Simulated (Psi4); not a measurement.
# C2H3N (acetonitrile): MP3/def2-TZVP

Aim: the energy change on altering one bond length of C2H3N (acetonitrile) at MP3/def2-TZVP, from 2 runs. 

Program for the calculation: Psi4 1.11.

2 further runs of the same task are left out: 2 set aside as unsound or not needed.

**Experimental background.**

The values are for the free molecule in the gas phase, and each $\pm$ is one standard deviation. The rotational lines were measured on low-pressure vapour in absorption cells [1][2].

For the main isotopologue, the ground-state constant $B_0$ is $9198.899134 \pm 0.000011$ MHz [1] or $9198.899167 \pm 0.000011$ MHz [2]. The two differ by three times the quoted error, which is immaterial for a calculation. The axial constant $A_0$ is 158099 MHz [2].

$B_0$ is averaged over zero-point motion, whereas an optimised geometry gives the equilibrium constant $B_e$. One part of the difference can be read from experiment: exciting the CCN bend $\nu_8$ raises $B$ by $27.530277 \pm 0.000049$ MHz [2]. As this mode is doubly degenerate, its zero-point motion alone lifts $B_0$ by about 28 MHz to first order. The other modes contribute too, so this is not the whole correction.

Isotopic substitution tests the geometry atom by atom. $B_0$ is 9194.349983 MHz for CH$_3$$^{13}$CN, 8933.309412 MHz for $^{13}$CH$_3$CN and 8922.038611 MHz for CH$_3$C$^{15}$N, all to better than 0.0001 MHz [1]. The nitrile carbon lies close to the centre of mass, so replacing it changes $B_0$ by only 4.55 MHz, against 265.59 MHz for the methyl carbon. The asymmetric top CH$_2$DCN has $A_0 = 121074.677 \pm 0.020$, $B_0 = 8759.19794 \pm 0.00023$ and $C_0 = 8608.54255 \pm 0.00024$ MHz, in Watson's S reduction [1].

The $^{14}$N quadrupole coupling $eQq$ along the symmetry axis is $-4.22324 \pm 0.0011$ MHz [1] or $-4.22308 \pm 0.0011$ MHz [2]. The fit in [1] relies on earlier hyperfine data, so the closeness of the two values should not be read as independent confirmation. To compare it with a computed field gradient, a value for the nuclear quadrupole moment must be chosen.

The bend $\nu_8$ lies at $365.024365 \pm 0.000009$ cm$^{-1}$ [2]. Its overtone is split into an $l=0$ level at $716.75042 \pm 0.00013$ cm$^{-1}$ and an $l=2$ level at $739.148225 \pm 0.000056$ cm$^{-1}$ [2]. A harmonic calculation places both at exactly twice the fundamental; the measured levels lie about 13 cm$^{-1}$ below and 9 cm$^{-1}$ above that point, so the splitting of 22.40 cm$^{-1}$ tests only an anharmonic treatment. The CC stretch $\nu_4$ at 920.290 cm$^{-1}$ and the CH$_3$ rock $\nu_7$ at 1041.855 cm$^{-1}$ are quoted from earlier work [2]. These two are anharmonic fundamentals, so computed harmonic frequencies should come out somewhat higher.

Sources

[1] "Rotational spectra of isotopic species of methyl cyanide, CH$_3$CN, in their ground vibrational states up to terahertz frequencies" (2009, arXiv:0910.3111)
[2] "Rotational spectroscopy as a tool to investigate interactions between vibrational polyads in symmetric top molecules: low-lying states $v_8 \le 2$ of methyl cyanide, CH$_3$CN" (2015, arXiv:1502.06867)

The runs below aren't set against these values.

## (1) The system as given

C2H3N has 6 atoms, charge 0, and is taken as a singlet. SMILES: `CC#N`. The coordinates come from a PBE0-D4/def2-TZVP relaxation.

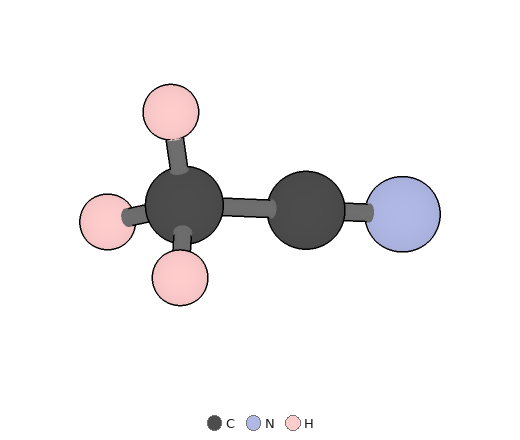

Viewed from a chosen angle; carbon dark grey, nitrogen light blue, hydrogen pink.

## (2) A single-point energy at MP3/def2-TZVP

The input, c2h3n.xyz:

```xyz
6
C2H3N
C     -0.280940     0.335300    -0.214270
C      0.554920    -0.662210     0.423280
N      1.217610    -1.453160     0.928690
H      0.116120     0.582760    -1.199830
H     -1.297020    -0.044950    -0.329220
H     -0.310690     1.242250     0.391350
```

The input, c2h3n_ase.py:

```python
import numpy as np
from ase.calculators.psi4 import Psi4
from ase.io import read

mol = read('c2h3n.xyz')
calc = Psi4(atoms=mol, method='mp3', basis='def2-TZVP', memory='2200MB', num_threads=1, charge=0, multiplicity=1, label='c2h3n')
calc.psi4.set_options({'puream': True, 'e_convergence': 1e-09, 'd_convergence': 1e-08, 'scf_type': 'pk', 'num_frozen_docc': 3, 'mp_type': 'conv'})
mol.calc = calc

print(f'energy: {mol.get_potential_energy():.6f} eV')
```

Run with:

```bash
$ python c2h3n_ase.py
```

c2h3n.dat (excerpt; [...] marks lines left out):

```text
[...]
  Running in c1 symmetry.
[...]
  Nuclear repulsion =   58.755196754850189
[...]
  Multiplicity = 1
[...]
  Nalpha       = 11
  Nbeta        = 11
[...]
    Number of basis functions: 111
[...]
   @RHF iter   1:  -131.87241223706130   -8.82884e-01   3.89957e-03 ADIIS/DIIS
[...]
   @RHF iter  10:  -131.97751096923250   -6.87521e-11   9.00089e-09 DIIS
[...]
    Orbital Energies [Eh]
    ---------------------
    Doubly Occupied:
       1A    -15.568161     2A    -11.284111     3A    -11.274746
       4A     -1.223116     5A     -1.043009     6A     -0.700092
       7A     -0.631180     8A     -0.631179     9A     -0.556239
      10A     -0.463371    11A     -0.463370
[...]
  @RHF Final Energy:  -131.97751096923250
   => Energetics <=
    Nuclear Repulsion Energy =             58.7551967548501892
    One-Electron Energy =                -293.7882649654716829
    Two-Electron Energy =                 103.0555572413889820
    Total Energy =                       -131.9775109692324975
[...]
 Multipole Moments:
 ------------------------------------------------------------------------------------
     Multipole            Electronic (a.u.)      Nuclear  (a.u.)        Total (a.u.)
 ------------------------------------------------------------------------------------
 L = 1.  Multiply by 2.5417464519 to convert [e a0] to [Debye]
 Dipole X            :          1.7361164           -2.6916652           -0.9555488
 Dipole Y            :         -2.0718354            3.2122445            1.1404091
 Dipole Z            :          1.3242366           -2.0530444           -0.7288077
 Magnitude           :                                                    1.6567339
[...]
	SCS-MP2 Total Energy (a.u.)        :  -132.47777780037518
	SOS-MP2 Total Energy (a.u.)        :  -132.47540865442630
[...]
	SOS-PI-MP2 Total Energy (a.u.)     :  -132.51370847636429
[...]
	MP2 Total Energy (a.u.)            :  -132.48251609227287
[...]
	SCS-MP3 Total Energy (a.u.)        :  -132.48045911018457
[...]
	MP3 Total Energy (a.u.)            :  -132.49324133151046
[...]
```

On the terminal:

```text
energy: -3605.324735 eV
```

Run time: 20 s. Hardware: 1 thread of Intel Xeon Platinum 8259CL at 2.50GHz (Skylake/Cascade Lake), shared host; peak memory 1.7 GiB.

## (3) The distorted shape at the same level

The input, run_ase.py:

```python
import numpy as np
from ase.calculators.psi4 import Psi4
from ase import Atoms

atoms = Atoms(['C', 'C', 'N', 'H', 'H', 'H'], positions=[
    [-0.698877, 0.834063, -0.533050],
    [0.554920, -0.662210, 0.423280],
    [1.217610, -1.453160, 0.928690],
    [-0.301817, 1.081523, -1.518610],
    [-1.714957, 0.453813, -0.648000],
    [-0.728627, 1.741013, 0.072570],
])
calc = Psi4(atoms=atoms, method='mp3', basis='def2-TZVP', memory='2200MB', num_threads=1, charge=0, multiplicity=1, label='calc', reference='rhf')
calc.psi4.set_options({'puream': True, 'e_convergence': 1e-09, 'd_convergence': 1e-08, 'scf_type': 'pk', 'num_frozen_docc': 3, 'mp_type': 'conv'})
atoms.calc = calc

print(f'energy: {atoms.get_potential_energy():.6f} eV')
```

Run with:

```bash
$ python run_ase.py
```

calc.dat (excerpt; [...] marks lines left out):

```text
[...]
  Running in c1 symmetry.
[...]
  Nuclear repulsion =   50.784985523722156
[...]
  Multiplicity = 1
[...]
  Nalpha       = 11
  Nbeta        = 11
[...]
    Number of basis functions: 111
[...]
   @RHF iter   1:  -131.74890142399619   -1.39480e+00   4.12086e-03 ADIIS/DIIS
[...]
   @RHF iter  11:  -131.86115729618297   -1.28466e-11   5.51031e-09 DIIS
[...]
    Orbital Energies [Eh]
    ---------------------
    Doubly Occupied:
       1A    -15.548756     2A    -11.370881     3A    -11.267954
       4A     -1.195519     5A     -1.002854     6A     -0.641498
       7A     -0.641497     8A     -0.598964     9A     -0.495508
      10A     -0.455007    11A     -0.455007
[...]
  @RHF Final Energy:  -131.86115729618297
   => Energetics <=
    Nuclear Repulsion Energy =             50.7849855237221561
    One-Electron Energy =                -277.9453943141024865
    Two-Electron Energy =                  95.2992514941973496
    Total Energy =                       -131.8611572961829665
[...]
 Multipole Moments:
 ------------------------------------------------------------------------------------
     Multipole            Electronic (a.u.)      Nuclear  (a.u.)        Total (a.u.)
 ------------------------------------------------------------------------------------
 L = 1.  Multiply by 2.5417464519 to convert [e a0] to [Debye]
 Dipole X            :          1.9591674           -3.4370971           -1.4779297
 Dipole Y            :         -2.3380367            4.1018375            1.7638008
 Dipole Z            :          1.4943604           -2.6216200           -1.1272595
 Magnitude           :                                                    2.5624175
[...]
	SCS-MP2 Total Energy (a.u.)        :  -132.36648581688380
	SOS-MP2 Total Energy (a.u.)        :  -132.36606297671094
[...]
	SOS-PI-MP2 Total Energy (a.u.)     :  -132.40490187521308
[...]
	MP2 Total Energy (a.u.)            :  -132.36733149722954
[...]
	SCS-MP3 Total Energy (a.u.)        :  -132.36948642817319
[...]
	MP3 Total Energy (a.u.)            :  -132.37933394238712
[...]
```

Standard output:

```text
energy: -3602.225158 eV
```

It took 19 s on 1 thread of Intel Xeon Platinum 8259CL at 2.50GHz (Skylake/Cascade Lake), shared host; peak memory 1.7 GiB.

## (4) Results

Level: MP3/def2-TZVP, 3 core orbitals frozen.

```
                                                         quantity          value
                                        first shape: total energy  -132.49324 Eh
                 first shape: HOMO energy (Hartree–Fock orbitals)      -12.61 eV
                 first shape: LUMO energy (Hartree–Fock orbitals)        3.24 eV
               first shape: HOMO–LUMO gap (Hartree–Fock orbitals)       15.85 eV
         first shape: correlation energy (3 core orbitals frozen)     -515.7 mEh
                                    distorted shape: total energy  -132.37933 Eh
             distorted shape: HOMO energy (Hartree–Fock orbitals)      -12.38 eV
             distorted shape: LUMO energy (Hartree–Fock orbitals)        1.20 eV
           distorted shape: HOMO–LUMO gap (Hartree–Fock orbitals)       13.58 eV
     distorted shape: correlation energy (3 core orbitals frozen)     -518.2 mEh
energy change with the C1–C2 bond stretched from 1.449 to 2.174 Å       3.100 eV
```

**Reading.** With the C1–C2 bond stretched from 1.449 to 2.174 Å the energy rises by 3.10 eV (299 kJ/mol). The first shape isn't relaxed at this level, so the change isn't measured from a minimum.
